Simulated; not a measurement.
Single-point calculation of HfO$_{2}$

System: HfO$_{2}$ (P4₂/mnm, 12 atoms in the cell).
Method: DFT PBE, scalar-relativistic, plane waves, PAW, no spin polarisation.

The structure derives from a Materials Project entry. It belongs to a series of runs on one base structure; here: band edges sought over the zone. Figures and captions count atoms from 1; the log counts them from 0 in places.

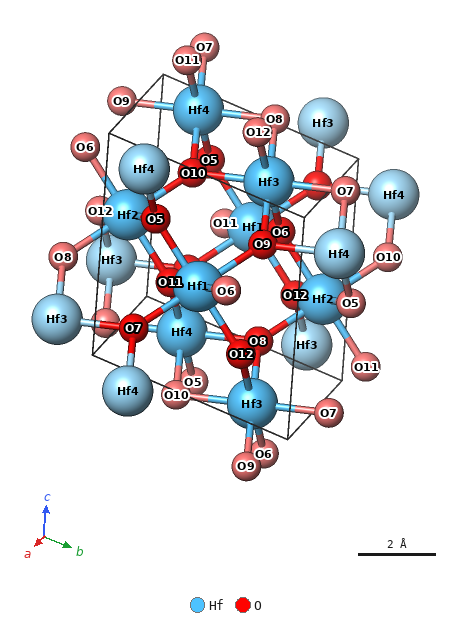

*The structure as given in the input (ball-and-stick view of the cell of the calculation, seen slightly off an axis; neighbours outside the cell are drawn fainter; atoms are numbered from 1 in the order of the input). An atom can appear more than once, as a periodic image.*

### Results in brief

- outcome: converged
- space group (tolerance 0.01 Å): P4₂/mnm (136)
- electrons treated: 152
- free energy: −67446.4126 eV
- Fermi energy: 13.989 eV
- gap on the k-point mesh: 3.90 eV
- gap on the band path: 3.90 eV
- pressure: 0.02 GPa
- largest force (length of the vector): 0.003 eV/Å
- hardware: 2 threads of Arm Neoverse V1, 24 GiB of memory available, shared host
- wall time: 36 s (CPU time 70 s)
- peak memory: 0.64 GiB

### Remarks

Spin–orbit coupling is left out, which matters for Hf.

### Input
```yaml
crystal:
  lattice:
    - [4.880362715, 0.0, -3.2376943753]
    - [-4.880362715, 0.0, -3.2376943753]
    - [0.0, 4.880362715, 3.2376943753]
  atoms:
    - { symbol: Hf, position: [0.0, 0.5, 0.5] }
    - { symbol: Hf, position: [0.5, 0.0, 0.5] }
    - { symbol: Hf, position: [0.75, 0.75, 0.0] }
    - { symbol: Hf, position: [0.25, 0.25, 0.0] }
    - { symbol: O, position: [0.9447856126, 0.25, 0.6947856126] }
    - { symbol: O, position: [0.4447856126, 0.75, 0.6947856126] }
    - { symbol: O, position: [0.0, 0.1947856126, 0.1947856126] }
    - { symbol: O, position: [0.5, 0.6947856126, 0.1947856126] }
    - { symbol: O, position: [0.0, 0.8052143874, 0.8052143874] }
    - { symbol: O, position: [0.5, 0.3052143874, 0.8052143874] }
    - { symbol: O, position: [0.5552143874, 0.25, 0.3052143874] }
    - { symbol: O, position: [0.0552143874, 0.75, 0.3052143874] }
basis:
  ecutwfc: 420
kpoints:
  mp_grid: { grid: [6, 6, 6] }
  band_path: { path: [VBM, CBM], npoints: 2 }
hamiltonian:
  xc: pbe
scf:
  occupations: { method: gaussian, width: 0.02 }
output:
  forces: true
  stress: true
  eigenvalues: true
checkpoint:
  read: start.run
  write: ck
  compress: false
  write_wavefunctions: false
  write_every: 100000
```

Command:
```bash
dft run input.yaml --threads 2 --pin off --max-ram 5120MiB --backend cpu --events-out ev --progress --plain --runs-dir out
```

### Log
```
Engine: dft, aarch64-unknown-linux-gnu
Pseudopotentials: kind: paw
Pseudopotential: Hf, paw, valence charge 26, recommended cutoff 420 eV (normal), Hf.paw
Pseudopotential: O, paw, valence charge 6, recommended cutoff 420 eV (normal), O.paw
Functional definition: PBE
  parameter kappa = 0.804
  parameter beta = 0.06672455060314922
  exchange = pbe_x(kappa = kappa, mu = beta*pi^2/3)
  correlation = pbe_c(beta = beta)
Crystal: 12 atoms, lattice volume = 154.230 Å³
Basis set: ecut = 420 eV, 2991 PW (Γ), exchange–correlation on 80×80×80 points (8 copies of the dense FFT grid, shifted against one another)
Bands: 92, of which v1, the nominal top of the filled ones, is band 76 counted from 1 (75 counted from 0)
Symmetry: 32 space group operations
Space group: P42/mnm (ITA 136), of the structure as read, at distance tolerance 5.4e-5 Å
k-points: 30 of 216
Non-local potential: Hf, projectors of the file, l = 0: 3, l = 1: 2, l = 2: 2, l = 3: 3
Non-local potential: O, projectors of the file, l = 0: 2, l = 1: 2, l = 2: 1
PAW form: soft (Blöchl's): semilocal exchange-correlation on the pseudo side does not see the compensation charge
PAW one-centre angular grid: Hf, 590 points (default); XC on 64 Gauss nodes
PAW one-centre angular grid: O, 110 points (default); XC on 64 Gauss nodes
Initial density: read from a saved state, or passed on in memory by an earlier SCF of this step, an earlier step, the calling program or the single point that the run made first
Initial wavefunctions: pseudopotential atomic-orbital guess
Functional: x = pbe(κ = 0.804, μ = 0.2195149727645171), c = pbe(β = 0.06672455060314922)
iter 1 solved again at ethr=1.01e-7 eV; its pass at ethr=3.10e-3 eV (dr2=1.54e-4 eV) is discarded
SCF iter   1: F=—  HF=-67446.412559 eV  |F-HF|=—  |Δ(HF+E_count)|=         —  Δρ=8.84e-7  dr2=4.57e-10  ethr=1.01e-7  ⟨swp⟩=3.5  Hψ=16631  notcnv=0
eigensolver tolerance schedule: the retry pair's looser diagonalisation over-reported the residual by 337058.80 of it (diagonalisation noise at an unbounded share of the residual, at the tolerance the schedule requests for it); recorded, not acted on — ethr = c·dr2/N_el stays at c = 1.0e-1
preconditioner: auto → Resta (q_TF=auto, 2.722 Å⁻¹)  ε∞=5.0  [insulator: Δε(μ)=3.904 eV  Ē_g=17.859 eV  σ=0.020 eV  W_gap=1.00  n_scr=54 (ndim 8)  ℏωp=35.9 eV  f_vac=0.100  D(μ)=0.00/eV (n_scr^D=0)  ε∞_Penn≈5.0]
SCF iter   2: F=—  HF=-67446.412561 eV  |F-HF|=—  |Δ(HF+E_count)|=   2.21e-6  Δρ=4.06e-7  dr2=1.08e-10  ethr=1.00e-12  ⟨swp⟩=8.9  Hψ=12820  notcnv=0
SCF iter   3: F=-67446.412561 eV  HF=-67446.412561 eV  |F-HF|=2.91e-11  |Δ(HF+E_count)|=  5.82e-11  Δρ=2.19e-7  dr2=2.79e-11  ethr=1.00e-12  ⟨swp⟩=1.7  Hψ=5915  notcnv=0
SCF 1 converged in 3 iterations: F = -67446.412561 eV  dr2 = 2.79e-11
  greatest PAW one-centre occupation: 0.999 electrons in one spin orbital (limit 2), on the Hf atom at site 3 (counted from 0), in its partial waves of l = 0
NSCF: frozen V_eff on 30 k-points
NSCF: frozen V_eff on 30 k-points
NSCF: frozen V_eff on 30 k-points
NSCF: frozen V_eff on 13 k-points
NSCF: frozen V_eff on 3 k-points
NSCF: frozen V_eff on 3 k-points
NSCF: frozen V_eff on 3 k-points
NSCF: frozen V_eff on 3 k-points
NSCF: frozen V_eff on 3 k-points
SCF converged after 3 iterations
Free energy (F): -67446.412561 eV
Harris-Foulkes:  -67446.412561 eV  (|F-HF|=2.91e-11)
Internal energy: -67446.412561 eV  (E = F + TS)
E sigma→0 (E₀):  -67446.412561 eV
Fermi energy:    13.989113 eV
--- Per-component energies (eV) ---
  E_band       = -315.237089
  E_kinetic    = 3078.414123
  E_local      = -26304.883095  (includes V_loc(G=0)·N_el)
  E_nonlocal   = -4587.839258
  E_hartree    = 11949.826983
  E_xc         = -1787.717494
  E_vxc        = -1814.172725  (∫ρ·V_xc dr)
  E_paw        = -28973.691924  (= ΣΔE_a)
  E_vpaw       = 5413.570123  (= ΣTr[D̂ρ^β])
  E_aug_tail   = 0.019898  (compensation charges beyond the density's cutoff)
  E_ewald      = -20820.541797
  E_smearing   = -0.000000  (= −TS)
  E_closure    = -0.000000  (closes the sum)
  Σ components = -67446.412561   (vs F -67446.412561, Δ=0.00e0)
--- Forces (eV/Å), atoms counted from 1 ---
  atom   1  Hf     0.00000000     0.00000000     0.00000000
  atom   2  Hf     0.00000000     0.00000000     0.00000000
  atom   3  Hf     0.00000000     0.00000000     0.00000000
  atom   4  Hf     0.00000000    -0.00000000     0.00000000
  atom   5  O      0.00229256     0.00229256     0.00000000
  atom   6  O      0.00229256     0.00229256     0.00000000
  atom   7  O     -0.00229256     0.00229256    -0.00000000
  atom   8  O     -0.00229256     0.00229256    -0.00000000
  atom   9  O      0.00229256    -0.00229256     0.00000000
  atom  10  O      0.00229256    -0.00229256     0.00000000
  atom  11  O     -0.00229256    -0.00229256    -0.00000000
  atom  12  O     -0.00229256    -0.00229256     0.00000000
  max |Σ_I F_I| component: 3.04e-18 eV/Å
--- Stress (GPa, compression-positive) ---
        0.020420       0.000000      -0.000000
        0.000000       0.020420      -0.000000
        0.000000       0.000000       0.010868
  P = ⅓ Tr σ = 0.0172 GPa (0.172 kbar)
--- Band table (eV; the first three rows and the last of 30) ---
  k-point 0: bands = ["-48.4699", "-48.4618", "-48.4475", "-48.4475", "-17.5533", "-17.5533", "-17.3925", "-17.3925", "-17.1834", "-17.1834", "-17.1731", "-17.1731", "-17.1331", "-17.1331", "-17.0181", "-16.9657", "-5.4937", "-4.7414", "-4.4315", "-4.4315", "-4.0720", "-4.0720", "-3.7444", "-3.7444", "1.6461", "1.6461", "1.6537", "1.6776", "1.6776", "1.6800", "1.6800", "1.6835", "1.6835", "1.6837", "1.6846", "1.6846", "1.6861", "1.6861", "1.6933", "1.6933", "1.6943", "1.6943", "1.7077", "1.7137", "1.7294", "1.7294", "1.7310", "1.7344", "1.7401", "1.7401", "1.8153", "1.8153", "6.6519", "7.1735", "7.8980", "8.0271", "8.0271", "8.1849", "8.1849", "8.6127", "8.6127", "9.0319", "9.0319", "10.0367", "10.0367", "10.2529", "10.2529", "10.4818", "11.0245", "11.0245", "11.3807", "11.5557", "11.5557", "11.6292", "11.6292", "12.0373", "15.9410", "16.1310", "17.0811", "17.0811", "17.1735", "17.5312", "17.5312", "17.7582", "17.7582", "18.0746", "18.3543", "18.3543", "19.7023", "20.0904", "21.1693", "21.1693"]
  k-point 1: bands = ["-48.4694", "-48.4624", "-48.4475", "-48.4475", "-17.5611", "-17.5611", "-17.3792", "-17.3779", "-17.1758", "-17.1758", "-17.1712", "-17.1712", "-17.1500", "-17.1486", "-17.0146", "-16.9692", "-5.3980", "-4.7049", "-4.5507", "-4.5507", "-3.9481", "-3.9481", "-3.8472", "-3.8038", "1.6499", "1.6522", "1.6563", "1.6741", "1.6741", "1.6804", "1.6805", "1.6828", "1.6838", "1.6838", "1.6844", "1.6844", "1.6845", "1.6845", "1.6938", "1.6938", "1.6962", "1.6962", "1.7082", "1.7133", "1.7173", "1.7173", "1.7298", "1.7333", "1.7583", "1.7583", "1.7950", "1.7999", "6.8711", "7.3366", "7.7719", "7.7719", "8.0582", "8.4545", "8.4545", "8.6306", "8.6394", "9.0807", "9.0807", "10.0509", "10.0777", "10.0777", "10.1707", "10.4759", "10.9537", "10.9537", "11.2189", "11.2545", "11.4481", "11.4481", "11.4546", "11.9479", "16.1243", "16.2570", "16.7467", "16.7467", "17.3336", "17.6567", "17.6774", "18.0243", "18.0243", "18.4190", "18.4190", "18.4527", "19.4958", "20.2858", "21.1221", "21.1221"]
  k-point 2: bands = ["-48.4679", "-48.4638", "-48.4476", "-48.4476", "-17.5758", "-17.5758", "-17.3438", "-17.3405", "-17.1919", "-17.1883", "-17.1721", "-17.1721", "-17.1568", "-17.1568", "-17.0050", "-16.9788", "-5.1381", "-4.7009", "-4.7009", "-4.6511", "-4.0689", "-3.9549", "-3.7886", "-3.7886", "1.6614", "1.6632", "1.6671", "1.6681", "1.6681", "1.6793", "1.6802", "1.6803", "1.6817", "1.6817", "1.6851", "1.6851", "1.6864", "1.6871", "1.6941", "1.6941", "1.6983", "1.6983", "1.7093", "1.7095", "1.7095", "1.7123", "1.7279", "1.7307", "1.7531", "1.7640", "1.7786", "1.7786", "7.4202", "7.5686", "7.5686", "7.7314", "8.5314", "8.5502", "8.5502", "8.6732", "8.6900", "9.4039", "9.4039", "9.5980", "9.8124", "10.1558", "10.1558", "10.2943", "10.5093", "10.6997", "10.6997", "10.9615", "11.2657", "11.2657", "11.2906", "11.7040", "16.3391", "16.3391", "16.4418", "16.4805", "17.7735", "17.9343", "17.9726", "18.2001", "18.2001", "18.6449", "18.6449", "18.9812", "19.3362", "20.7489", "21.0351", "21.0351"]
  k-point 29: bands = ["-48.4658", "-48.4658", "-48.4476", "-48.4476", "-17.5545", "-17.5545", "-17.4098", "-17.4098", "-17.1797", "-17.1797", "-17.1707", "-17.1707", "-17.1226", "-17.1226", "-16.9917", "-16.9917", "-5.0569", "-5.0569", "-4.3788", "-4.3788", "-4.1437", "-4.1437", "-3.8062", "-3.8062", "1.6433", "1.6433", "1.6683", "1.6683", "1.6766", "1.6766", "1.6805", "1.6805", "1.6844", "1.6844", "1.6865", "1.6865", "1.6914", "1.6914", "1.6943", "1.6943", "1.6945", "1.6945", "1.7110", "1.7110", "1.7304", "1.7304", "1.7332", "1.7332", "1.7363", "1.7363", "1.7936", "1.7936", "6.9047", "6.9047", "8.1551", "8.1551", "8.5396", "8.5396", "8.8081", "8.8081", "9.0135", "9.0135", "9.8088", "9.8088", "10.0091", "10.0091", "10.0822", "10.0822", "10.3471", "10.3471", "10.9735", "10.9735", "11.0796", "11.0796", "11.2722", "11.2722", "16.1811", "16.1811", "17.5105", "17.5105", "17.5880", "17.5880", "17.9708", "17.9708", "18.0416", "18.0416", "18.5138", "18.5138", "20.1978", "20.1978", "21.4352", "21.4352"]
```

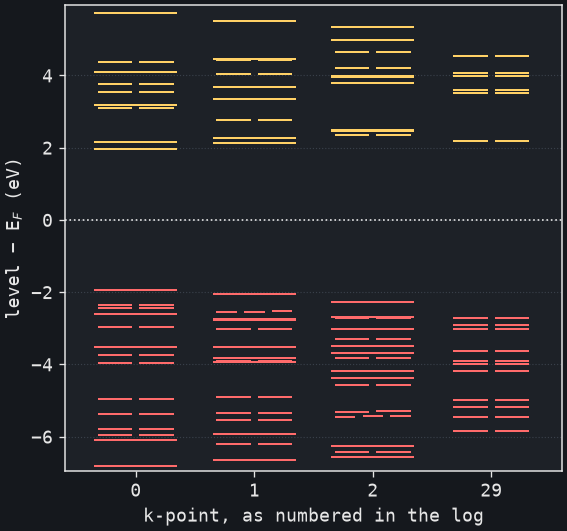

*Kohn–Sham levels near the Fermi level (dotted) at the few k-points that the log prints; levels within 0.02 eV of each other stand side by side.*

Among these points the highest filled and lowest empty levels are 3.90 eV apart, which is the gap on the mesh.
